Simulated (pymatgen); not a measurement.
# MgO₂: X-ray and neutron lines compared

MgO₂ in the trigonal space group R3̄m, with a = 3.210 Å and c = 10.482 Å (computed by DFT). The two patterns below are simulations from the same structure, for Co Kα radiation (1.7903 Å) and neutrons of 2.0775 Å (without magnetic scattering). The axis Q = 4π sin θ/λ doesn’t depend on the wavelength, so lines of the same planes stand at the same place.

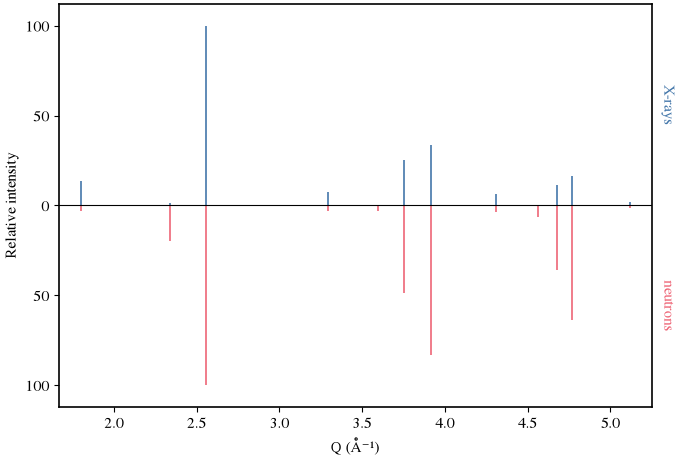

(012), at d = 2.456 Å, is the strongest line with both in the range shown. (110) goes from 33 % with X-rays to 83 % with neutrons. X-rays scatter from electrons, so Mg with 12 of them outweighs O with 8, and the atoms' scattering falls off towards high Q. Neutrons scatter from nuclei, without such a fall-off, and with scattering lengths that have nothing to do with the number of electrons: 5.4 fm for Mg and 5.8 fm for O. The X-ray pattern was computed with the atoms at rest, the neutron pattern with B factors of 0.9 to 1.0 Å². Both patterns are scaled to their strongest line in the range shown; lines under about 0.5 % are missing. The run says nothing on whether this crystal structure is the stable one.

Run times and hardware (pymatgen, MgO2), all on 1 thread of Arm Neoverse V2, shared host:

| run | wall time |
| --- | --- |
| X-ray powder pattern | 1.4 s |
| neutron powder pattern | 1.4 s |
